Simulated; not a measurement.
Run report: C₂H₂BCl₂F₃O, molecular dynamics (part 1 of 2)

The run: molecular dynamics of C₂H₂BCl₂F₃O. Method and program: RKS BLYP/6-31G*.

The geometry comes from this level: PBE0-D4/def2-TZVP. Figures and captions count atoms from 1; the log counts them from 0 in places.

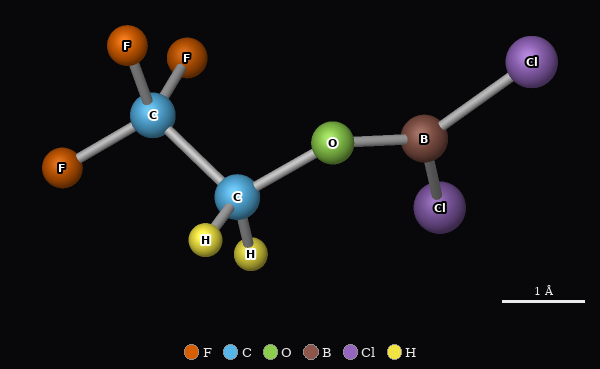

**Figure 1.** The starting structure (ball-and-stick view, seen at a tilt). Bond lengths as drawn: B–Cl 1.74 to 1.76 Å, B–O 1.34 Å, C–C 1.52 Å, C–F 1.33 to 1.34 Å, C–H 1.09 Å and C–O 1.40 Å.

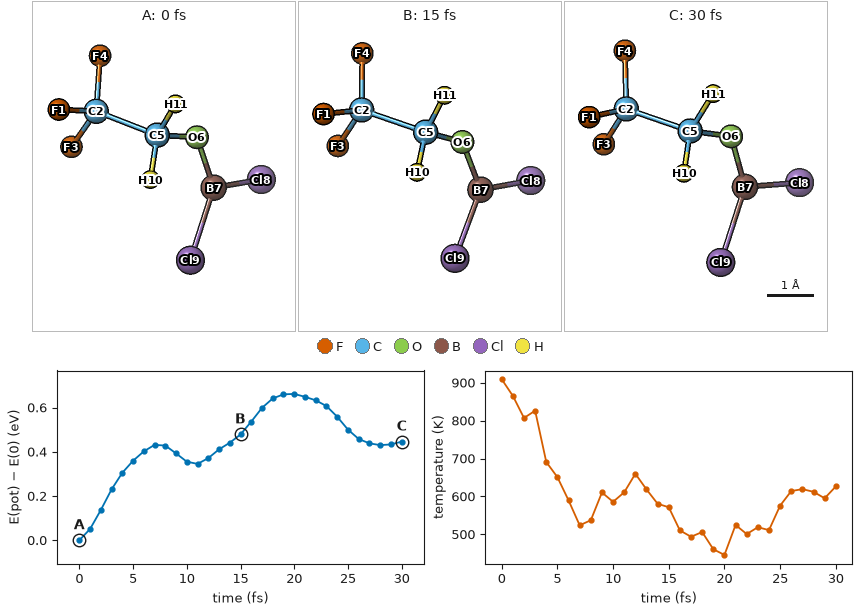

**Figure 2.** Frames of the molecular dynamics (ball-and-stick, seen at a tilt) above the curves, on which the letters mark them. The trajectory kept here has 31 frames over 30 fs. The temperature starts at 909 K, ranges from 446 to 909 K and averages 543 K over the second half. The potential energy ends 0.446 eV above its first value. After an unweighted best fit of the last frame on the first, the root-mean-square displacement is 0.14 Å, and F1 has moved furthest (0.23 Å).

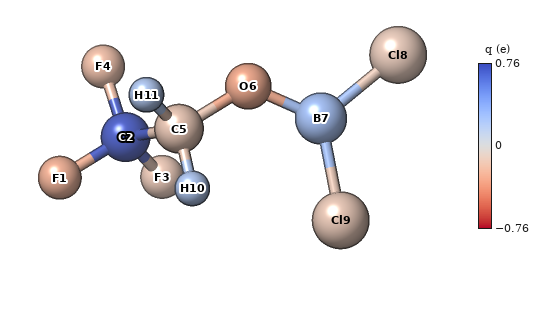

**Figure 3.** Mulliken charges, as the colour of each atom (ball-and-stick view, seen at a tilt; atoms are numbered from 1 in the order of the input). By element: F −0.28 to −0.16, C −0.14 to +0.72, O −0.30, B +0.27, Cl −0.13 and H +0.19 to +0.20 e.

The input that produced these results follows, with the program's output.

**Input**
```yaml
crystal:
  periodic: [false, false, false]
  atoms:
    - {symbol: F, position_ang: [-2.410128, 0.682159, -0.660540]}
    - {symbol: C, position_ang: [-1.190030, 0.175764, -0.866846]}
    - {symbol: F, position_ang: [-1.273754, -1.154215, -0.786554]}
    - {symbol: F, position_ang: [-0.819231, 0.484050, -2.108505]}
    - {symbol: C, position_ang: [-0.235726, 0.735657, 0.168272]}
    - {symbol: O, position_ang: [1.048586, 0.211483, -0.037098]}
    - {symbol: B, position_ang: [1.626566, -0.740135, 0.712949]}
    - {symbol: Cl, position_ang: [3.211639, -1.291133, 0.237435]}
    - {symbol: Cl, position_ang: [0.864610, -1.416826, 2.142853]}
    - {symbol: H, position_ang: [-0.628909, 0.495121, 1.158032]}
    - {symbol: H, position_ang: [-0.193623, 1.818055, 0.040001]}
basis:
  gaussian: {orbitals: "6-31G*"}
hamiltonian: {xc: {name: BLYP}}
md: {timestep: 1 fs, n_steps: 30, ensemble: nvt_langevin, temperature: 1000, initial_velocities: maxwell_boltzmann, friction: 0.01, seed: 491}
```

Launch command:
```bash
dft run in.yaml --threads 4 --pin off --events-out ev --progress --plain --max-ram 66560MiB --backend cpu
```

**What the program printed**
```
Functional definition: BLYP
  name "BLYP"
  cite "Becke, Phys. Rev. A 38, 3098 (1988) doi:10.1103/PhysRevA.38.3098"
  cite "Lee, Yang & Parr, Phys. Rev. B 37, 785 (1988) doi:10.1103/PhysRevB.37.785"
  parameter beta = 0.0042
  parameter a = 0.04918
  parameter b = 0.132
  parameter c = 0.2533
  parameter d = 0.349
  exchange = b88_x(beta = beta)
  correlation = lyp_c(a = a, b = b, c = c, d = d)
1524 factors; their error is unknown
mean field evaluation 1: about -38019.6961 eV, gradient 6.0e1 eV
mean field evaluation 2: about -38000.8806 eV, gradient 1.2e2 eV
mean field evaluation 4: about -38025.6798 eV, gradient 6.2e0 eV
mean field evaluation 8: about -38025.7389 eV, gradient 2.1e-1 eV
mean field evaluation 16: about -38025.6325 eV, gradient 6.4e-4 eV
mean field -38025.63253912 eV, -1397.4162211131 hartree, gradient 4.8e-5 eV, S^2 0.000000; 0 other end points of the search recorded, 0 dependent functions left out
the calculation of the forces begins
reference -38025.63283697 eV, -1397.4162320589 hartree; 44, 44 occupied and 103, 103 virtual orbitals, 1524 factors
md step     0: t =     0.00 fs  T =   909.1 K  F+E_penalty+E_count = -38025.63253912 eV  E_kin = 1.292600 eV  (30 SCF iters)
these checks for a lower state are left out or cut short: starts, cluster_reference, orbital_swaps, neighbouring_geometries, increment
1524 factors; their error is unknown
mean field -38025.58135095 eV, -1397.4143399826 hartree, gradient 2.6e-5 eV, S^2 0.000000; 0 other end points of the search recorded, 0 dependent functions left out
the calculation of the forces begins
reference -38025.58164892 eV, -1397.4143509328 hartree; 44, 44 occupied and 103, 103 virtual orbitals, 1524 factors
md step     1: t =     1.00 fs  T =   865.3 K  F+E_penalty+E_count = -38025.58135095 eV  E_kin = 1.230299 eV  (31 SCF iters)
[... from here on the SCF iterations and repeated set-up lines of each step are left out, up to the last step ...]
md step     2: t =     2.00 fs  T =   807.0 K  F+E_penalty+E_count = -38025.49560234 eV  E_kin = 1.147443 eV  (32 SCF iters)
md step     3: t =     3.00 fs  T =   826.3 K  F+E_penalty+E_count = -38025.40244414 eV  E_kin = 1.174841 eV  (32 SCF iters)
md step     4: t =     4.00 fs  T =   690.9 K  F+E_penalty+E_count = -38025.32735592 eV  E_kin = 0.982326 eV  (32 SCF iters)
md step     5: t =     5.00 fs  T =   650.8 K  F+E_penalty+E_count = -38025.27307923 eV  E_kin = 0.925402 eV  (32 SCF iters)
md step     6: t =     6.00 fs  T =   589.8 K  F+E_penalty+E_count = -38025.23063820 eV  E_kin = 0.838589 eV  (32 SCF iters)
md step     7: t =     7.00 fs  T =   523.8 K  F+E_penalty+E_count = -38025.20135914 eV  E_kin = 0.744825 eV  (32 SCF iters)
md step     8: t =     8.00 fs  T =   537.3 K  F+E_penalty+E_count = -38025.20432416 eV  E_kin = 0.763906 eV  (32 SCF iters)
md step     9: t =     9.00 fs  T =   610.5 K  F+E_penalty+E_count = -38025.23973129 eV  E_kin = 0.867995 eV  (32 SCF iters)
md step    10: t =    10.00 fs  T =   585.8 K  F+E_penalty+E_count = -38025.27718250 eV  E_kin = 0.832970 eV  (32 SCF iters)
md step    11: t =    11.00 fs  T =   611.0 K  F+E_penalty+E_count = -38025.28723275 eV  E_kin = 0.868713 eV  (32 SCF iters)
md step    12: t =    12.00 fs  T =   659.8 K  F+E_penalty+E_count = -38025.26120068 eV  E_kin = 0.938163 eV  (33 SCF iters)
md step    13: t =    13.00 fs  T =   618.5 K  F+E_penalty+E_count = -38025.22147128 eV  E_kin = 0.879477 eV  (32 SCF iters)
md step    14: t =    14.00 fs  T =   580.7 K  F+E_penalty+E_count = -38025.19161886 eV  E_kin = 0.825682 eV  (32 SCF iters)
md step    15: t =    15.00 fs  T =   571.5 K  F+E_penalty+E_count = -38025.15422823 eV  E_kin = 0.812586 eV  (32 SCF iters)
md step    16: t =    16.00 fs  T =   510.4 K  F+E_penalty+E_count = -38025.09610319 eV  E_kin = 0.725649 eV  (32 SCF iters)
md step    17: t =    17.00 fs  T =   493.7 K  F+E_penalty+E_count = -38025.03403357 eV  E_kin = 0.701968 eV  (32 SCF iters)
md step    18: t =    18.00 fs  T =   506.1 K  F+E_penalty+E_count = -38024.99136402 eV  E_kin = 0.719535 eV  (54 SCF iters)
md step    19: t =    19.00 fs  T =   460.8 K  F+E_penalty+E_count = -38024.97287384 eV  E_kin = 0.655133 eV  (33 SCF iters)
md step    20: t =    20.00 fs  T =   445.7 K  F+E_penalty+E_count = -38024.97097472 eV  E_kin = 0.633693 eV  (33 SCF iters)
md step    21: t =    21.00 fs  T =   524.8 K  F+E_penalty+E_count = -38024.98411018 eV  E_kin = 0.746124 eV  (32 SCF iters)
md step    22: t =    22.00 fs  T =   500.7 K  F+E_penalty+E_count = -38024.99991958 eV  E_kin = 0.711984 eV  (32 SCF iters)
md step    23: t =    23.00 fs  T =   518.8 K  F+E_penalty+E_count = -38025.02581830 eV  E_kin = 0.737719 eV  (33 SCF iters)
md step    24: t =    24.00 fs  T =   511.1 K  F+E_penalty+E_count = -38025.07423848 eV  E_kin = 0.726724 eV  (34 SCF iters)
md step    25: t =    25.00 fs  T =   575.7 K  F+E_penalty+E_count = -38025.13229863 eV  E_kin = 0.818615 eV  (32 SCF iters)
md step    26: t =    26.00 fs  T =   614.2 K  F+E_penalty+E_count = -38025.17472461 eV  E_kin = 0.873284 eV  (32 SCF iters)
md step    27: t =    27.00 fs  T =   619.3 K  F+E_penalty+E_count = -38025.19439686 eV  E_kin = 0.880539 eV  (32 SCF iters)
md step    28: t =    28.00 fs  T =   612.2 K  F+E_penalty+E_count = -38025.20237471 eV  E_kin = 0.870468 eV  (33 SCF iters)
md step    29: t =    29.00 fs  T =   595.2 K  F+E_penalty+E_count = -38025.19926345 eV  E_kin = 0.846260 eV  (32 SCF iters)
these checks for a lower state are left out or cut short: starts, cluster_reference, orbital_swaps, neighbouring_geometries, increment
1524 factors; their error is unknown
mean field evaluation 256: about -38025.1867 eV, gradient 3.2e-3 eV
mean field -38025.18665604 eV, -1397.3998352124 hartree, gradient 1.0e-5 eV, S^2 0.000000; 0 other end points of the search recorded, 0 dependent functions left out
the calculation of the forces begins
reference -38025.18696133 eV, -1397.3998464315 hartree; 44, 44 occupied and 103, 103 virtual orbitals, 1524 factors
1524 factors; their error is unknown
mean field -38025.18665604 eV, -1397.3998352124 hartree, gradient 1.1e-5 eV, S^2 0.000000; 1 other end points of the search recorded, 0 dependent functions left out
the calculation of the forces begins
reference -38025.18696133 eV, -1397.3998464315 hartree; 44, 44 occupied and 103, 103 virtual orbitals, 1524 factors
md step    30: t =    30.00 fs  T =   626.4 K  F+E_penalty+E_count = -38025.18665604 eV  E_kin = 0.890587 eV  (54 SCF iters)
Total energy: -38025.18696133 eV, -1397.3998464315 hartree
Atom 0 at    -2.522523     0.585422    -0.573619 Å, force     1.413128    -0.461755    -1.410563 eV/Å
Atom 1 at    -1.214998     0.084463    -0.998964 Å, force    -0.884294     3.068750     1.022590 eV/Å
Atom 2 at    -1.233713    -1.196095    -0.810088 Å, force     0.143642    -2.116617     0.374629 eV/Å
Atom 3 at    -0.950157     0.301057    -2.338810 Å, force    -0.525323     0.360282     1.256500 eV/Å
Atom 4 at    -0.274355     0.865819     0.023123 Å, force     1.224232     0.130337    -2.073807 eV/Å
Atom 5 at     1.088849     0.267608    -0.111381 Å, force    -0.717590     0.266789     0.084606 eV/Å
Atom 6 at     1.645951    -0.664471     0.676888 Å, force     0.964459    -0.430591     0.899421 eV/Å
Atom 7 at     3.396627    -1.220628     0.337514 Å, force    -1.517697     0.437844     0.111746 eV/Å
Atom 8 at     0.855207    -1.268941     2.216608 Å, force     0.308625     0.160679    -0.735557 eV/Å
Atom 9 at    -0.701866     0.791977     1.031572 Å, force     0.205012    -0.101352    -0.035434 eV/Å
Atom 10 at    -0.098979     1.947112    -0.320764 Å, force    -0.614193    -1.314366     0.505870 eV/Å
Dipole moment:    -0.258230     0.372926     0.010815 e Å
```

**Trajectory as extended XYZ (Å, eV, eV/Å), 31 frames, from step=0 to step=30**
```
11
Properties=species:S:1:pos:R:3:forces:R:3 step=0 time_fs=0.0 energy=-38025.63254 temperature=909.1
F    -2.4101    0.6822   -0.6605   -1.3106   0.6188   0.3106
C    -1.1900    0.1758   -0.8668    0.3116   0.2037   0.3287
F    -1.2738   -1.1542   -0.7866   -0.0069  -1.4652   0.1813
F    -0.8192    0.4840   -2.1085    0.4994   0.3982  -1.3237
C    -0.2357    0.7357    0.1683   -0.4976   0.3593   0.2061
O     1.0486    0.2115   -0.0371    0.6464   0.1490  -0.4215
B     1.6266   -0.7401    0.7129   -0.0066  -0.0340  -0.0216
Cl    3.2116   -1.2911    0.2374    0.7527  -0.2416  -0.2479
Cl    0.8646   -1.4168    2.1429   -0.3181  -0.3439   0.6952
H    -0.6289    0.4951    1.1580   -0.1076   0.0024   0.2908
H    -0.1936    1.8181    0.0400    0.0374   0.3533   0.0020
11
Properties=species:S:1:pos:R:3:forces:R:3 step=1 time_fs=1.0 energy=-38025.58135 temperature=865.3
F    -2.4148    0.6789   -0.6547   -1.2101   0.5468   0.2094
C    -1.1954    0.1672   -0.8755    0.4787   0.6765   0.7694
F    -1.2730   -1.1552   -0.7876   -0.0471  -1.6941   0.2452
F    -0.8232    0.4699   -2.1105    0.4669   0.4789  -1.6496
C    -0.2311    0.7449    0.1561   -0.8525  -0.6190   0.9176
O     1.0442    0.2019   -0.0220    0.5811   0.6481  -1.0740
B     1.6241   -0.7336    0.7151    0.4357  -0.4968   0.2016
Cl    3.2185   -1.2889    0.2406    0.6054  -0.1791  -0.2105
Cl    0.8645   -1.4065    2.1379   -0.3887  -0.4712   0.9175
H    -0.6252    0.4969    1.1595   -0.0584   0.1394  -0.1138
H    -0.1676    1.8101    0.0531   -0.0109   0.9706  -0.2129
11
Properties=species:S:1:pos:R:3:forces:R:3 step=2 time_fs=2.0 energy=-38025.49560 temperature=807.0
F    -2.4203    0.6763   -0.6480   -1.0752   0.4533   0.1056
C    -1.2011    0.1596   -0.8821    0.6358   1.0714   1.0918
F    -1.2713   -1.1575   -0.7885   -0.0952  -1.8425   0.3186
F    -0.8268    0.4560   -2.1128    0.4064   0.5487  -1.8928
C    -0.2263    0.7538    0.1439   -1.1578  -1.3259   1.5625
O     1.0406    0.1923   -0.0081    0.4338   1.1695  -1.7031
B     1.6228   -0.7280    0.7176    0.8564  -0.9442   0.4289
Cl    3.2253   -1.2858    0.2439    0.4961  -0.1328  -0.1808
Cl    0.8644   -1.3966    2.1329   -0.4602  -0.6020   1.1463
H    -0.6231    0.5034    1.1623   -0.0002   0.2537  -0.4933
H    -0.1430    1.8089    0.0632   -0.0400   1.3509  -0.3838
11
Properties=species:S:1:pos:R:3:forces:R:3 step=3 time_fs=3.0 energy=-38025.40244 temperature=826.3
F    -2.4279    0.6743   -0.6404   -0.8672   0.3385  -0.0103
C    -1.2069    0.1542   -0.8881    0.7476   1.3332   1.3571
F    -1.2689   -1.1607   -0.7898   -0.1444  -1.8772   0.3972
F    -0.8305    0.4420   -2.1160    0.3270   0.6256  -2.0760
C    -0.2206    0.7621    0.1330   -1.3994  -1.5999   1.9379
O     1.0372    0.1831    0.0052    0.2789   1.6642  -2.3006
B     1.6224   -0.7232    0.7208    1.2570  -1.3622   0.6374
Cl    3.2319   -1.2826    0.2470    0.4068  -0.0947  -0.1543
Cl    0.8640   -1.3872    2.1281   -0.5337  -0.7361   1.3835
H    -0.6211    0.5136    1.1595    0.0063   0.3186  -0.6738
H    -0.1182    1.8153    0.0687   -0.0789   1.3900  -0.4981
11
Properties=species:S:1:pos:R:3:forces:R:3 step=4 time_fs=4.0 energy=-38025.32736 temperature=690.9
F    -2.4374    0.6720   -0.6322   -0.5961   0.2154  -0.1333
C    -1.2119    0.1511   -0.8937    0.7819   1.4430   1.6034
F    -1.2661   -1.1645   -0.7916   -0.1861  -1.8036   0.4750
F    -0.8346    0.4283   -2.1198    0.2499   0.7179  -2.2155
C    -0.2152    0.7687    0.1252   -1.4468  -1.2306   1.9338
O     1.0348    0.1744    0.0172    0.0911   2.1234  -2.8362
B     1.6228   -0.7195    0.7248    1.6342  -1.7308   0.8071
Cl    3.2381   -1.2799    0.2499    0.3349  -0.0646  -0.1297
Cl    0.8637   -1.3785    2.1237   -0.6122  -0.8700   1.6260
H    -0.6160    0.5287    1.1488   -0.0880   0.2907  -0.5605
H    -0.0931    1.8332    0.0734   -0.1628   0.9093  -0.5700
11
Properties=species:S:1:pos:R:3:forces:R:3 step=5 time_fs=5.0 energy=-38025.27308 temperature=650.8
F    -2.4463    0.6695   -0.6241   -0.3326   0.1037  -0.2511
C    -1.2158    0.1496   -0.8987    0.7760   1.4072   1.7725
F    -1.2631   -1.1698   -0.7934   -0.2125  -1.6110   0.5396
F    -0.8391    0.4154   -2.1249    0.1701   0.7947  -2.2740
C    -0.2107    0.7745    0.1188   -1.2917  -0.5252   1.6693
O     1.0338    0.1673    0.0262   -0.0378   2.3917  -3.1687
B     1.6255   -0.7197    0.7285    1.8247  -1.8677   0.8438
Cl    3.2444   -1.2771    0.2526    0.3062  -0.0574  -0.1158
Cl    0.8635   -1.3708    2.1201   -0.6840  -0.9953   1.8464
H    -0.6121    0.5508    1.1319   -0.2321   0.1855  -0.2345
H    -0.0683    1.8584    0.0751   -0.2863   0.1738  -0.6274
11
Properties=species:S:1:pos:R:3:forces:R:3 step=6 time_fs=6.0 energy=-38025.23064 temperature=589.8
F    -2.4545    0.6670   -0.6166   -0.1054   0.0032  -0.3603
C    -1.2196    0.1491   -0.9025    0.7928   1.2773   1.7922
F    -1.2597   -1.1767   -0.7943   -0.2310  -1.3144   0.5847
F    -0.8431    0.4040   -2.1320    0.0617   0.8298  -2.1843
C    -0.2073    0.7810    0.1130   -1.0831   0.1029   1.2928
O     1.0316    0.1627    0.0325   -0.0017   2.4048  -3.2893
B     1.6290   -0.7239    0.7299    1.8237  -1.7636   0.7534
Cl    3.2513   -1.2737    0.2552    0.2861  -0.0608  -0.1128
Cl    0.8629   -1.3636    2.1173   -0.7373  -1.1030   2.0174
H    -0.6116    0.5746    1.1132   -0.3751   0.0907   0.1585
H    -0.0429    1.8836    0.0688   -0.4307  -0.4672  -0.6524
11
Properties=species:S:1:pos:R:3:forces:R:3 step=7 time_fs=7.0 energy=-38025.20136 temperature=523.8
F    -2.4619    0.6654   -0.6099    0.0936  -0.0952  -0.4534
C    -1.2229    0.1499   -0.9038    0.8193   1.0991   1.6525
F    -1.2549   -1.1838   -0.7947   -0.2540  -0.9737   0.6269
F    -0.8466    0.3939   -2.1401   -0.0634   0.8413  -1.9465
C    -0.2054    0.7887    0.1091   -0.9026   0.5116   0.9768
O     1.0283    0.1604    0.0370    0.1475   2.2530  -3.2533
B     1.6323   -0.7303    0.7306    1.7072  -1.4879   0.5482
Cl    3.2582   -1.2698    0.2578    0.2606  -0.0660  -0.1134
Cl    0.8621   -1.3568    2.1148   -0.7854  -1.2041   2.1704
H    -0.6138    0.5960    1.1010   -0.4592   0.0602   0.4179
H    -0.0211    1.9056    0.0553   -0.5637  -0.9382  -0.6262
11
Properties=species:S:1:pos:R:3:forces:R:3 step=8 time_fs=8.0 energy=-38025.20432 temperature=537.3
F    -2.4689    0.6649   -0.6043    0.2900  -0.1902  -0.5260
C    -1.2254    0.1521   -0.9027    0.8349   0.8337   1.3547
F    -1.2493   -1.1914   -0.7952   -0.2813  -0.5824   0.6664
F    -0.8499    0.3850   -2.1496   -0.1983   0.8386  -1.5735
C    -0.2039    0.7962    0.1063   -0.8672   0.6093   0.8520
O     1.0253    0.1594    0.0398    0.3549   1.9912  -3.0797
B     1.6375   -0.7380    0.7317    1.4589  -1.0727   0.2635
Cl    3.2650   -1.2656    0.2609    0.2635  -0.0817  -0.1224
Cl    0.8613   -1.3502    2.1127   -0.8251  -1.2948   2.3043
H    -0.6226    0.6171    1.0967   -0.4097   0.0735   0.4306
H    -0.0085    1.9177    0.0352   -0.6206  -1.1245  -0.5699
11
Properties=species:S:1:pos:R:3:forces:R:3 step=9 time_fs=9.0 energy=-38025.23973 temperature=610.5
F    -2.4757    0.6631   -0.5995    0.4733  -0.2584  -0.5799
C    -1.2270    0.1559   -0.8992    0.8231   0.4457   0.8941
F    -1.2432   -1.1998   -0.7962   -0.3012  -0.1553   0.7082
F    -0.8529    0.3766   -2.1609   -0.3402   0.8359  -1.0746
C    -0.2036    0.8032    0.1042   -0.9634   0.3574   0.8212
O     1.0223    0.1596    0.0411    0.5902   1.6901  -2.8333
B     1.6437   -0.7465    0.7316    1.1278  -0.6108  -0.0078
Cl    3.2721   -1.2613    0.2646    0.2744  -0.0996  -0.1385
Cl    0.8602   -1.3437    2.1114   -0.8391  -1.3590   2.3829
H    -0.6369    0.6377    1.0955   -0.2798   0.0993   0.3282
H    -0.0090    1.9152    0.0079   -0.5652  -0.9453  -0.5006
```

The run behind this (11 atoms in its input) took 57 s of wall time on 4 threads of AMD EPYC 7R13. The host was shared with other jobs. The program was a development build.
